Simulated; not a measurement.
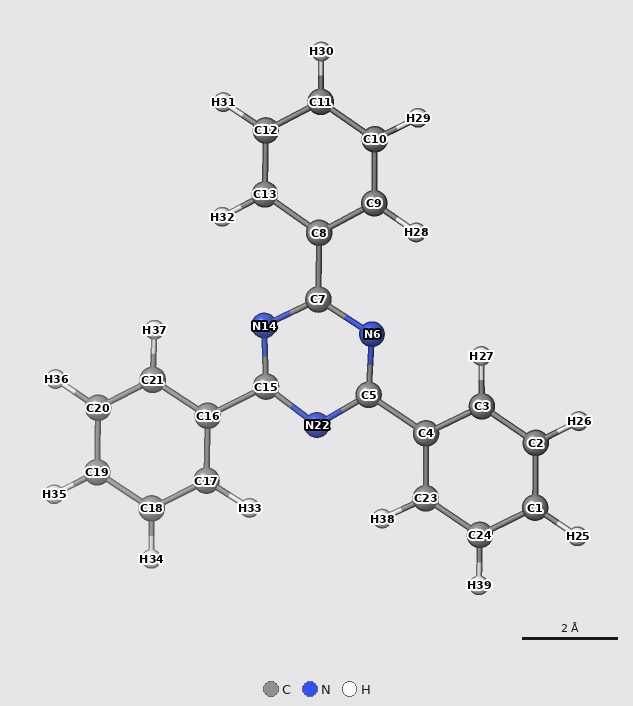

The structure (ball-and-stick view, seen at a tilt; atoms are numbered from 1 in the order of the input). Bond lengths as drawn: C–C 1.39 to 1.48 Å, C–H 1.09 to 1.10 Å and C–N 1.32 to 1.37 Å.

## Single-point calculation of C21H15N3 (charge −1)

- system: C21H15N3 (2,4,6-triphenyltriazine), charge −1, multiplicity 2
- method: UKS PBE0-D4/def2-TZVP

The geometry comes from this level: r2SCAN-D4/def2-SVP.

### Log
```
Functional definition: PBE0
  name "PBE0"
  cite "Adamo & Barone, J. Chem. Phys. 110, 6158 (1999) doi:10.1063/1.478522"
  cite "Perdew, Burke & Ernzerhof, Phys. Rev. Lett. 77, 3865 (1996) doi:10.1103/PhysRevLett.77.3865"
  parent pbe
  parameter a = 0.25
  parameter kappa = 0.804
  parameter beta = 0.06672455060314922
  exchange = (1 - a)*pbe_x(kappa = kappa, mu = beta*pi^2/3) + a*exact_x
  correlation = pbe_c(beta = beta)
these checks for a lower state are left out or cut short: starts
2076 factors; integrals over basis functions are off by at most 4.1e-1 eV
mean field evaluation 1: about -26458.0676 eV, gradient 1.7e2 eV
mean field evaluation 2: about -26470.4857 eV, gradient 9.4e0 eV
mean field evaluation 4: about -26470.7549 eV, gradient 3.9e-1 eV
mean field evaluation 8: about -26470.7576 eV, gradient 2.7e-5 eV
mean field -26470.75758372 eV, -972.7823986777 hartree, gradient 1.0e-5 eV, S^2 0.768245; 0 other end points of the search recorded, 0 dependent functions left out
reference -26470.75765052 eV, -972.7824011325 hartree; 82, 81 occupied and 752, 753 virtual orbitals, 2076 factors
Total energy: -26472.10929521 eV, -972.8320731588 hartree
Checks for a lower state left out: starts
```

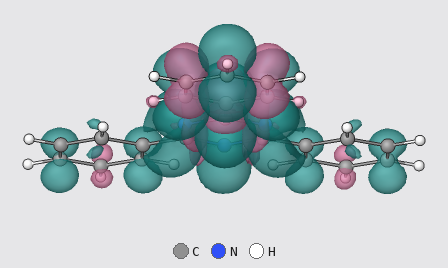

Isosurfaces of the spin density at +0.006 (teal) and −0.006 e/Å³ (pink), seen from the side. The unpaired spin (1 electron) lies mostly on C7 (about 0.2), N22 (about 0.2) and C11 (about 0.1), in electrons by Hirshfeld's partition.

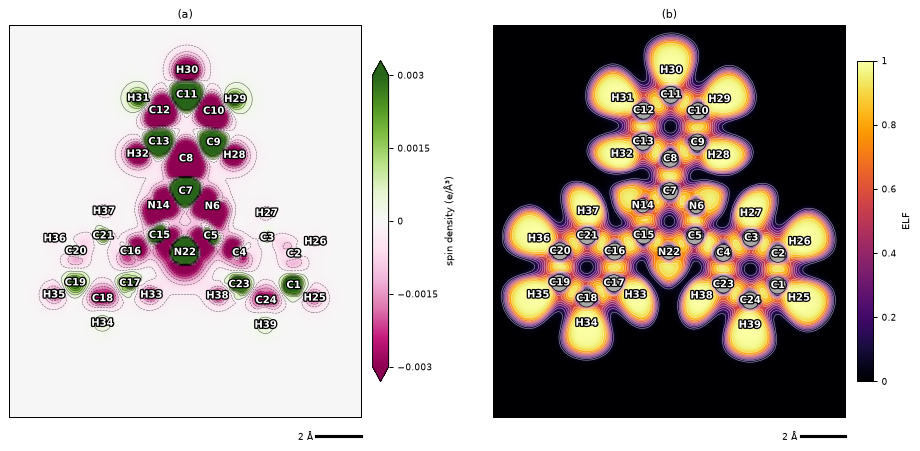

(a) spin density (α minus β); (b) ELF on the molecular plane. Grey discs, where drawn, cover atomic cores. C–N (1.32 Å): the ELF peaks at about 0.95 between the atoms, as expected for localised, shared-pair bonding. C–C (1.39 Å): the ELF peaks at about 0.95 between the atoms (a shared electron pair). C–H (1.09 Å): the ELF climbs to about 1 towards the hydrogen, as it does in any bond to H; a covalent bond by its length. C–N (1.37 Å): the ELF peaks at about 0.95 between the atoms (a shared electron pair). C–C (1.45 Å): the ELF peaks at about 0.95 between the atoms (a shared electron pair). The unpaired spin (1 electron) lies mostly on C7 (about 0.2), N22 (about 0.2) and C11 (about 0.1), in electrons by Hirshfeld's partition.

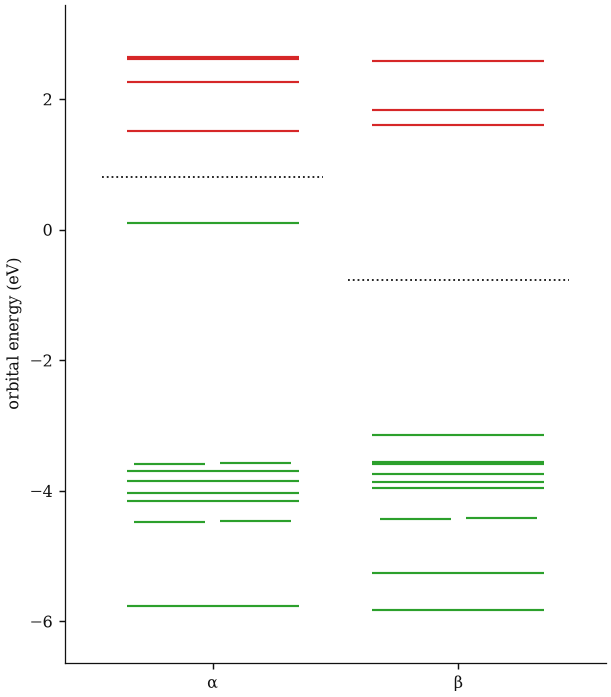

Orbital energies near the frontier for α and β spins; the dotted line parts filled from empty levels, and levels within 0.02 eV of each other stand side by side. α: highest filled 0.11 eV, lowest empty 1.52 eV, 1.41 eV apart; β: highest filled −3.14 eV, lowest empty 1.60 eV, 4.74 eV apart.

The run was set up as follows.

### Input
```yaml
crystal:
  periodic: [false, false, false]
  atoms:
    - {symbol: C, position_ang: [-2.069786, 5.220497, 0.111106]}
    - {symbol: C, position_ang: [-0.683322, 5.011764, 0.023567]}
    - {symbol: C, position_ang: [-0.166306, 3.718144, -0.004339]}
    - {symbol: C, position_ang: [-1.021214, 2.600271, 0.054740]}
    - {symbol: C, position_ang: [-0.479924, 1.221914, 0.025644]}
    - {symbol: N, position_ang: [0.833051, 1.086362, -0.059606]}
    - {symbol: C, position_ang: [1.311251, -0.193668, -0.085151]}
    - {symbol: C, position_ang: [2.741626, -0.404922, -0.178481]}
    - {symbol: C, position_ang: [3.646714, 0.689847, -0.243671]}
    - {symbol: C, position_ang: [5.018694, 0.481162, -0.333327]}
    - {symbol: C, position_ang: [5.551891, -0.819910, -0.362139]}
    - {symbol: C, position_ang: [4.667623, -1.911647, -0.298270]}
    - {symbol: C, position_ang: [3.293880, -1.714901, -0.208537]}
    - {symbol: N, position_ang: [0.485572, -1.281154, -0.025651]}
    - {symbol: C, position_ang: [-0.810613, -1.031300, 0.058157]}
    - {symbol: C, position_ang: [-1.724928, -2.194705, 0.124087]}
    - {symbol: C, position_ang: [-3.118700, -2.000739, 0.215084]}
    - {symbol: C, position_ang: [-3.984339, -3.095025, 0.277607]}
    - {symbol: C, position_ang: [-3.481673, -4.400618, 0.250979]}
    - {symbol: C, position_ang: [-2.094251, -4.601495, 0.160431]}
    - {symbol: C, position_ang: [-1.227561, -3.512239, 0.097829]}
    - {symbol: N, position_ang: [-1.382237, 0.204127, 0.089398]}
    - {symbol: C, position_ang: [-2.411764, 2.817467, 0.142627]}
    - {symbol: C, position_ang: [-2.926331, 4.115605, 0.170214]}
    - {symbol: H, position_ang: [-2.475539, 6.237460, 0.132878]}
    - {symbol: H, position_ang: [-0.003800, 5.869778, -0.023190]}
    - {symbol: H, position_ang: [0.908636, 3.532863, -0.072289]}
    - {symbol: H, position_ang: [3.230515, 1.699846, -0.221225]}
    - {symbol: H, position_ang: [5.691903, 1.345201, -0.382055]}
    - {symbol: H, position_ang: [6.632621, -0.979516, -0.432792]}
    - {symbol: H, position_ang: [5.064127, -2.933649, -0.319480]}
    - {symbol: H, position_ang: [2.605314, -2.561790, -0.158880]}
    - {symbol: H, position_ang: [-3.488239, -0.973050, 0.234376]}
    - {symbol: H, position_ang: [-5.065107, -2.928414, 0.348079]}
    - {symbol: H, position_ang: [-4.162322, -5.257136, 0.300138]}
    - {symbol: H, position_ang: [-1.690150, -5.619513, 0.138819]}
    - {symbol: H, position_ang: [-0.145134, -3.645625, 0.027159]}
    - {symbol: H, position_ang: [-3.060945, 1.940185, 0.187549]}
    - {symbol: H, position_ang: [-4.009252, 4.268533, 0.238631]}
basis:
  gaussian: {orbitals: def2-TZVP, fitting: {mean_field: def2-universal-jkfit}, initial_orbitals: start.molden}
total_charge: -1
magnetization: {spin_polarized: true, initial_magnetization: 1}
hamiltonian: {xc: pbe0, dispersion: d4}
scf: {omitted_lower_state_checks: [starts]}
output: {orbitals: {seedname: orbitals}}
```

Launched with:
```bash
dft run in.yaml --threads 2 --pin off --events-out ev --progress --plain --max-ram 32768MiB --backend cuda --devices 0, --max-vram 18GiB
```

### Key numbers

| quantity | value |
| --- | --- |
| outcome | converged |
| total energy | −26472.1093 eV |
| mean-field energy | −26470.7577 eV |
| dispersion energy | −1.3516 eV |
| ⟨S²⟩ | 0.768 |
| SCF solution under orbital rotations | stable |
| HOMO (either spin) | 0.11 eV |
| LUMO (either spin) | 1.52 eV |
| hardware | 2 CPU threads and a GPU, shared host |
| wall time | 12 s (CPU time 13 s) |
| peak memory | 1.5 GiB |

The highest filled orbital lies above zero: either the extra electron isn't bound at this level, or the self-interaction error of the functional lifts the level.

Hardware used: one NVIDIA H100 GPU, with 2 threads of AMD EPYC 7R13. The machine and GPU were shared, and the program was a development build.
